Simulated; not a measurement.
# Single-point calculation of LaGdCu4Sn4 (part 1 of 2)

LaGdCu4Sn4 (P4mm, 10 atoms in the cell), computed with DFT, PBEsol, plane waves, PAW, spin-polarised.

The structure derives from a Materials Project entry. Figures and captions count atoms from 1; the log counts them from 0 in places.

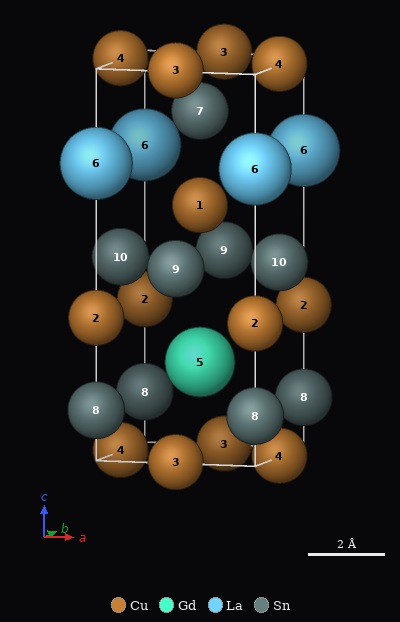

**Figure 1.** The input geometry (spheres-only view of the cell of the calculation, seen slightly off an axis; atoms are numbered from 1 in the order of the input). An atom can appear more than once, as a periodic image.

### Results in brief

| quantity | value |
| --- | --- |
| outcome | converged |
| space group (tolerance 0.01 Å) | P4mm (99) |
| electrons treated | 161 |
| free energy | −65547.9270 eV |
| Fermi energy | 13.766 eV |
| gap on the k-point mesh | none (metallic) |
| net moment of the cell | 6.95 μB |
| integrated absolute moment | 7.21 μB |
| pressure | 0.01 GPa |
| largest force (length of the vector) | 0.003 eV/Å |
| hardware | 8 threads of Arm Neoverse V1, 24 GiB of memory available, shared host |
| wall time | 79 s (CPU time 10 min) |
| peak memory | 2.3 GiB |

Settings chosen away from the usual ones: basis.ecutrho_ratio set to 9; accuracy set to high; basis.ecutwfc removed.

### The input
```yaml
crystal:
  lattice:
    - [4.4134232784, 0.0, 0.0]
    - [0.0, 4.4134232784, 0.0]
    - [0.0, 0.0, 10.476899612]
  atoms:
    - { symbol: Cu, position: [0.5, 0.5, 0.635802685] }
    - { symbol: Cu, position: [0.0, 0.0, 0.3646707755] }
    - { symbol: Cu, position: [0.5, 0.0, 0.0034556577] }
    - { symbol: Cu, position: [0.0, 0.5, 0.0034556577] }
    - { symbol: Gd, position: [0.5, 0.5, 0.2352938586], spin: 7.64 }
    - { symbol: La, position: [0.0, 0.0, 0.7587753071] }
    - { symbol: Sn, position: [0.5, 0.5, 0.8759817822] }
    - { symbol: Sn, position: [0.0, 0.0, 0.1286434588] }
    - { symbol: Sn, position: [0.5, 0.0, 0.4969454087] }
    - { symbol: Sn, position: [0.0, 0.5, 0.4969454087] }
basis:
  ecutrho_ratio: 9
kpoints:
  mp_grid: { grid: [8, 8, 4] }
hamiltonian:
  xc: pbesol
scf:
  occupations: { method: gaussian, width: 0.05 }
  lower_state_search: "off"
output:
  forces: true
  eigenvalues: true
  stress: true
magnetization:
  spin_polarized: true
accuracy: high
```

Launch command:
```bash
dft run input.yaml --threads 8 --pin off --max-ram 14336MiB --backend cpu --events-out ev --progress --plain --runs-dir out
```

### Output
```
Engine: dft, aarch64-unknown-linux-gnu
Pseudopotentials: kind: paw
Pseudopotential: Cu, paw, valence charge 19, recommended cutoff 420 eV (normal), Cu.paw
Pseudopotential: Gd, paw, valence charge 18, recommended cutoff 420 eV (normal), Gd.paw
Pseudopotential: La, paw, valence charge 11, recommended cutoff 420 eV (normal), La.paw
Pseudopotential: Sn, paw, valence charge 14, recommended cutoff 420 eV (normal), Sn.paw
Functional definition: PBEsol
  exchange = pbesol_x
  correlation = pbesol_c
Crystal: 10 atoms, lattice volume = 204.072 Å³
Basis set: ecut = 420 eV, 3979 PW (Γ), exchange–correlation on 108×108×240 points (8 copies of the dense FFT grid, shifted against one another)
Bands: 102, of which v1, the nominal top of the filled ones, is band 81 counted from 1 (80 counted from 0)
Symmetry: 8 space group operations
Space group: P4mm (ITA 99), of the structure as read, at distance tolerance 5.9e-5 Å
Magnetic group: BNS 99.163 (UNI 823), of the structure as read, at distance tolerance 5.9e-5 Å
k-points: 45 of 256 (time reversal used)
Non-local potential: Cu, projectors of the file, l = 0: 3, l = 1: 2, l = 2: 3, l = 3: 1
Non-local potential: Gd, projectors of the file, l = 0: 3, l = 1: 2, l = 2: 2, l = 3: 3
Non-local potential: La, projectors of the file, l = 0: 3, l = 1: 2, l = 2: 2, l = 3: 3
Non-local potential: Sn, projectors of the file, l = 0: 2, l = 1: 2, l = 2: 2, l = 3: 2
PAW form: soft (Blöchl's): semilocal exchange-correlation on the pseudo side does not see the compensation charge
PAW frozen core: Cu, regenerated for the run's functional, and the local potential with it (the file was generated under x = pbe(κ = 0.804, μ = 0.2195149727645171), c = pbe(β = 0.06672455060314922))
PAW frozen core: Gd, regenerated for the run's functional, and the local potential with it (the file was generated under x = pbe(κ = 0.804, μ = 0.2195149727645171), c = pbe(β = 0.06672455060314922))
PAW frozen core: La, regenerated for the run's functional, and the local potential with it (the file was generated under x = pbe(κ = 0.804, μ = 0.2195149727645171), c = pbe(β = 0.06672455060314922))
PAW frozen core: Sn, regenerated for the run's functional, and the local potential with it (the file was generated under x = pbe(κ = 0.804, μ = 0.2195149727645171), c = pbe(β = 0.06672455060314922))
PAW one-centre angular grid: Cu, 590 points (default); XC on 64 Gauss nodes
PAW one-centre angular grid: Gd, 590 points (default); XC on 64 Gauss nodes
PAW one-centre angular grid: La, 590 points (default); XC on 64 Gauss nodes
PAW one-centre angular grid: Sn, 590 points (default); XC on 64 Gauss nodes
Initial density: superposition of atomic densities (chi_scale 0.1, normalization cell, long waves kept (reshape's long-wave potential 0.02 eV rms))
Starting moments: Σ|m| = 7.64 μB on 1 of 10 sites
Initial wavefunctions: pseudopotential atomic-orbital guess
Functional: x = pbesol(κ = 0.804, μ = 0.12345679012345678), c = pbesol(β = 0.046)
SCF iter   1: F=—  HF=-65595.492730 eV  |F-HF|=—  |Δ(HF+E_count)|=         —  Δρ=6.21e-1 (↑5.22e-1 ↓6.21e-1)  dr2=3.06e3  dr2_m=3.01e1  M=1.713 μB ∫|m|=1.960 μB  β_m=0.02  ethr=3.10e-3  ⟨swp⟩=6.0  Hψ=33544  notcnv=0  defer=1
Mixer restart at iter 1: flushing history
preconditioner: auto → Kerker (q_TF=auto, 2.623 Å⁻¹)  [metal: Δε(μ)=0.001 eV  Ē_g=11.634 eV  σ=0.050 eV  W_gap=0.01  n_scr=56 (ndim 8)  ℏωp=29.1 eV  f_vac=0.000  D(μ)=46.47/eV (n_scr^D=928)]
spin=Collinear: Kerker preconditioning applied to the charge; magnetization (m = ρ↑ − ρ↓) channel mixes plain (no charge-response kernel on spin).
SCF iter   2: F=—  HF=-65559.514653 eV  |F-HF|=—  |Δ(HF+E_count)|=    3.60e1  Δρ=3.08e-1 (↑2.20e-1 ↓3.08e-1)  dr2=6.03e2  dr2_m=1.32e1  M=2.164 μB ∫|m|=2.528 μB  β_m=0.03  ethr=3.10e-3  ⟨swp⟩=3.2  Hψ=17125  notcnv=0  defer=789
Mixer restart at iter 2: flushing history
SCF iter   3: F=—  HF=-65553.750340 eV  |F-HF|=—  |Δ(HF+E_count)|=    5.76e0  Δρ=1.51e-1 (↑1.21e-1 ↓1.51e-1)  dr2=6.78e1  dr2_m=1.80e1  M=7.538 μB ∫|m|=7.856 μB  β_m=0.09  ethr=3.10e-3  ⟨swp⟩=3.1  Hψ=16195  notcnv=0  defer=958
Mixer restart at iter 3: flushing history
SCF iter   4: F=—  HF=-65552.204628 eV  |F-HF|=—  |Δ(HF+E_count)|=    1.55e0  Δρ=1.35e-1 (↑1.05e-1 ↓1.35e-1)  dr2=5.00e1  dr2_m=1.51e1  M=7.505 μB ∫|m|=7.797 μB  β_m=0.15  ethr=3.10e-3  ⟨swp⟩=2.2  Hψ=11474  notcnv=0  defer=990
Mixer restart at iter 4: flushing history
SCF iter   5: F=—  HF=-65550.477476 eV  |F-HF|=—  |Δ(HF+E_count)|=    1.73e0  Δρ=1.14e-1 (↑8.49e-2 ↓1.14e-1)  dr2=3.31e1  dr2_m=1.13e1  M=7.455 μB ∫|m|=7.722 μB  β_m=0.24  ethr=3.10e-3  ⟨swp⟩=2.7  Hψ=10912  notcnv=0  defer=1011
Mixer restart at iter 5: flushing history
SCF iter   6: F=—  HF=-65548.677274 eV  |F-HF|=—  |Δ(HF+E_count)|=    1.80e0  Δρ=8.68e-2 (↑6.21e-2 ↓8.68e-2)  dr2=1.93e1  dr2_m=6.84e0  M=7.360 μB ∫|m|=7.610 μB  β_m=0.42  ethr=3.10e-3  ⟨swp⟩=2.1  Hψ=12527  notcnv=0  defer=1216
Mixer restart at iter 6: flushing history
SCF iter   7: F=—  HF=-65546.946062 eV  |F-HF|=—  |Δ(HF+E_count)|=    1.73e0  Δρ=4.90e-2 (↑3.71e-2 ↓4.90e-2)  dr2=9.33e0  dr2_m=2.14e0  M=7.055 μB ∫|m|=7.357 μB  β_m=1.00  ethr=3.10e-3  ⟨swp⟩=3.0  Hψ=14944  notcnv=0  defer=1221
SCF iter   8: F=—  HF=-65545.448045 eV  |F-HF|=—  |Δ(HF+E_count)|=    1.50e0  Δρ=2.16e-2 (↑1.65e-2 ↓2.16e-2)  dr2=4.46e0  dr2_m=5.74e-2  M=7.026 μB ∫|m|=7.297 μB  β_m=0.30  ethr=3.10e-3  ⟨swp⟩=2.1  Hψ=15425  notcnv=0  defer=1231
Mixer restart at iter 8: flushing history
spin-set hold released at iteration 8 (site moments contracting): the magnetisation degrees of freedom join the quasi-Newton model from the next iteration; the mixer history was flushed
SCF iter   9: F=—  HF=-65546.644401 eV  |F-HF|=—  |Δ(HF+E_count)|=    1.20e0  Δρ=9.37e-3 (↑8.10e-3 ↓9.37e-3)  dr2=1.44e0  dr2_m=9.94e-3  M=6.810 μB ∫|m|=7.054 μB  β_m=0.49  ethr=2.77e-3  ⟨swp⟩=2.8  Hψ=13309  notcnv=0  defer=1229
SCF iter  10: F=—  HF=-65548.583435 eV  |F-HF|=—  |Δ(HF+E_count)|=    1.94e0  Δρ=2.49e-2 (↑1.59e-2 ↓2.49e-2)  dr2=3.71e0  dr2_m=8.41e-2  M=7.094 μB ∫|m|=7.300 μB  β_m=0.42  ethr=8.94e-4  ⟨swp⟩=3.9  Hψ=20125  notcnv=0  defer=990
SCF iter  11: F=—  HF=-65548.065081 eV  |F-HF|=—  |Δ(HF+E_count)|=   5.18e-1  Δρ=1.53e-2 (↑4.29e-3 ↓1.53e-2)  dr2=1.05e0  dr2_m=8.92e-2  M=7.075 μB ∫|m|=7.282 μB  β_m=0.71  ethr=8.94e-4  ⟨swp⟩=3.4  Hψ=19459  notcnv=0  defer=1055
SCF iter  12: F=—  HF=-65548.009918 eV  |F-HF|=—  |Δ(HF+E_count)|=   5.52e-2  Δρ=1.14e-2 (↑1.61e-3 ↓1.14e-2)  dr2=5.20e-1  dr2_m=6.50e-2  M=7.057 μB ∫|m|=7.265 μB  β_m=0.85  ethr=6.55e-4  ⟨swp⟩=2.7  Hψ=11422  notcnv=0  defer=1181
SCF iter  13: F=—  HF=-65548.029822 eV  |F-HF|=—  |Δ(HF+E_count)|=   1.99e-2  Δρ=9.47e-3 (↑6.26e-3 ↓9.47e-3)  dr2=4.94e-1  dr2_m=1.22e-2  M=7.046 μB ∫|m|=7.272 μB  β_m=0.65  ethr=3.23e-4  ⟨swp⟩=2.7  Hψ=12924  notcnv=0  defer=1188
SCF iter  14: F=—  HF=-65547.936299 eV  |F-HF|=—  |Δ(HF+E_count)|=   9.35e-2  Δρ=4.19e-3 (↑3.34e-3 ↓4.19e-3)  dr2=8.13e-2  dr2_m=2.90e-3  M=6.993 μB ∫|m|=7.234 μB  β_m=0.50  ethr=3.07e-4  ⟨swp⟩=2.8  Hψ=13988  notcnv=0  defer=1219
SCF iter  15: F=—  HF=-65547.934851 eV  |F-HF|=—  |Δ(HF+E_count)|=   1.45e-3  Δρ=3.92e-3 (↑7.57e-4 ↓3.92e-3)  dr2=7.13e-2  dr2_m=6.43e-3  M=7.005 μB ∫|m|=7.240 μB  β_m=0.39  ethr=5.05e-5  ⟨swp⟩=2.0  Hψ=13102  notcnv=0  defer=1217
SCF iter  16: F=—  HF=-65547.927351 eV  |F-HF|=—  |Δ(HF+E_count)|=   7.50e-3  Δρ=1.49e-3 (↑3.75e-4 ↓1.49e-3)  dr2=8.20e-3  dr2_m=8.57e-4  M=6.937 μB ∫|m|=7.194 μB  β_m=0.70  ethr=4.43e-5  ⟨swp⟩=2.6  Hψ=14979  notcnv=0  defer=1217
SCF iter  17: F=—  HF=-65547.927164 eV  |F-HF|=—  |Δ(HF+E_count)|=   1.87e-4  Δρ=3.94e-4 (↑2.01e-4 ↓3.94e-4)  dr2=2.10e-3  dr2_m=4.89e-5  M=6.956 μB ∫|m|=7.212 μB  β_m=0.73  ethr=5.09e-6  ⟨swp⟩=2.0  Hψ=14159  notcnv=0  defer=1217
SCF iter  18: F=—  HF=-65547.927171 eV  |F-HF|=—  |Δ(HF+E_count)|=   6.97e-6  Δρ=6.53e-4 (↑1.04e-4 ↓6.53e-4)  dr2=1.45e-3  dr2_m=2.00e-4  M=6.942 μB ∫|m|=7.203 μB  β_m=0.65  ethr=1.30e-6  ⟨swp⟩=2.0  Hψ=13496  notcnv=0  defer=1217
SCF iter  19: F=—  HF=-65547.927096 eV  |F-HF|=—  |Δ(HF+E_count)|=   7.55e-5  Δρ=3.10e-4 (↑1.36e-4 ↓3.10e-4)  dr2=4.32e-4  dr2_m=3.49e-5  M=6.945 μB ∫|m|=7.206 μB  β_m=0.56  ethr=9.01e-7  ⟨swp⟩=1.3  Hψ=8112  notcnv=0  defer=1217
SCF iter  20: F=—  HF=-65547.927051 eV  |F-HF|=—  |Δ(HF+E_count)|=   4.45e-5  Δρ=1.05e-4 (↑1.05e-4 ↓1.03e-4)  dr2=9.90e-5  dr2_m=1.26e-8  M=6.948 μB ∫|m|=7.209 μB  β_m=0.45  ethr=2.68e-7  ⟨swp⟩=2.0  Hψ=12169  notcnv=0  defer=1217
SCF iter  21: F=—  HF=-65547.927048 eV  |F-HF|=—  |Δ(HF+E_count)|=   3.49e-6  Δρ=6.04e-5 (↑2.84e-5 ↓6.04e-5)  dr2=2.54e-5  dr2_m=1.30e-6  M=6.946 μB ∫|m|=7.209 μB  β_m=0.46  ethr=6.15e-8  ⟨swp⟩=2.0  Hψ=11681  notcnv=0  defer=1217
SCF iter  22: F=—  HF=-65547.927046 eV  |F-HF|=—  |Δ(HF+E_count)|=   1.80e-6  Δρ=2.74e-5 (↑1.49e-5 ↓2.74e-5)  dr2=5.07e-6  dr2_m=2.43e-7  M=6.947 μB ∫|m|=7.210 μB  β_m=0.49  ethr=1.58e-8  ⟨swp⟩=2.0  Hψ=12714  notcnv=0  defer=1217
SCF iter  23: F=—  HF=-65547.927047 eV  |F-HF|=—  |Δ(HF+E_count)|=   4.08e-7  Δρ=4.25e-5 (↑9.18e-6 ↓4.25e-5)  dr2=5.66e-6  dr2_m=6.95e-7  M=6.948 μB ∫|m|=7.210 μB  β_m=0.49  ethr=3.15e-9  ⟨swp⟩=2.0  Hψ=14587  notcnv=0  defer=1217
SCF iter  24: F=—  HF=-65547.927046 eV  |F-HF|=—  |Δ(HF+E_count)|=   6.07e-7  Δρ=3.14e-6 (↑3.09e-6 ↓3.14e-6)  dr2=2.57e-7  dr2_m=1.18e-10  M=6.947 μB ∫|m|=7.209 μB  β_m=0.52  ethr=3.15e-9  ⟨swp⟩=2.0  Hψ=11784  notcnv=0  defer=1217
iter 25 met the thresholds in force, and the SCF goes on for the forces or the stress (scf.convergence.dr2_threshold)
SCF iter  25: F=-65547.927046 eV  HF=-65547.927046 eV  |F-HF|=7.94e-8  |Δ(HF+E_count)|=   2.76e-8  Δρ=3.28e-6 (↑3.06e-6 ↓3.28e-6)  dr2=7.83e-8  dr2_m=1.42e-9  M=6.947 μB ∫|m|=7.209 μB  β_m=0.45  ethr=6.21e-11  ⟨swp⟩=12.0  Hψ=47972  notcnv=0
SCF iter  26: F=—  HF=-65547.927046 eV  |F-HF|=—  |Δ(HF+E_count)|=   5.33e-9  Δρ=2.47e-6 (↑1.87e-6 ↓2.47e-6)  dr2=6.10e-8  dr2_m=1.91e-9  M=6.947 μB ∫|m|=7.209 μB  β_m=0.44  ethr=4.87e-11  ⟨swp⟩=2.0  Hψ=15045  notcnv=0
SCF iter  27: F=—  HF=-65547.927046 eV  |F-HF|=—  |Δ(HF+E_count)|=   3.01e-9  Δρ=1.39e-6 (↑6.86e-7 ↓1.39e-6)  dr2=1.74e-8  dr2_m=3.82e-10  M=6.947 μB ∫|m|=7.209 μB  β_m=0.43  ethr=3.79e-11  ⟨swp⟩=2.0  Hψ=13731  notcnv=0
SCF iter  28: F=—  HF=-65547.927046 eV  |F-HF|=—  |Δ(HF+E_count)|=   1.83e-9  Δρ=3.91e-7 (↑3.91e-7 ↓2.87e-7)  dr2=1.70e-9  dr2_m=6.48e-11  M=6.947 μB ∫|m|=7.209 μB  β_m=0.68  ethr=1.08e-11  ⟨swp⟩=2.0  Hψ=9665  notcnv=0
SCF iter  29: F=—  HF=-65547.927046 eV  |F-HF|=—  |Δ(HF+E_count)|=  2.76e-10  Δρ=2.57e-7 (↑2.21e-7 ↓2.57e-7)  dr2=3.52e-10  dr2_m=5.48e-12  M=6.947 μB ∫|m|=7.209 μB  β_m=0.65  ethr=1.06e-12  ⟨swp⟩=2.0  Hψ=12035  notcnv=0
SCF iter  30: F=—  HF=-65547.927046 eV  |F-HF|=—  |Δ(HF+E_count)|=  1.46e-11  Δρ=2.41e-7 (↑2.40e-7 ↓2.41e-7)  dr2=3.53e-10  dr2_m=5.06e-13  M=6.947 μB ∫|m|=7.209 μB  β_m=0.47  ethr=1.00e-12  ⟨swp⟩=4.8  Hψ=31252  notcnv=0
SCF iter  31: F=-65547.927046 eV  HF=-65547.927046 eV  |F-HF|=1.46e-11  |Δ(HF+E_count)|=  7.28e-11  Δρ=6.02e-8 (↑5.38e-8 ↓6.02e-8)  dr2=3.79e-11  dr2_m=5.76e-14  M=6.947 μB ∫|m|=7.209 μB  ethr=1.00e-12  ⟨swp⟩=3.0  Hψ=28141  notcnv=0
SCF 1 converged in 31 iterations: F = -65547.927046 eV  dr2 = 3.79e-11
  greatest PAW one-centre occupation: 1.000 electrons in one spin orbital (limit 2), on the Cu atom at site 3 (counted from 0), in its partial waves of l = 0
```
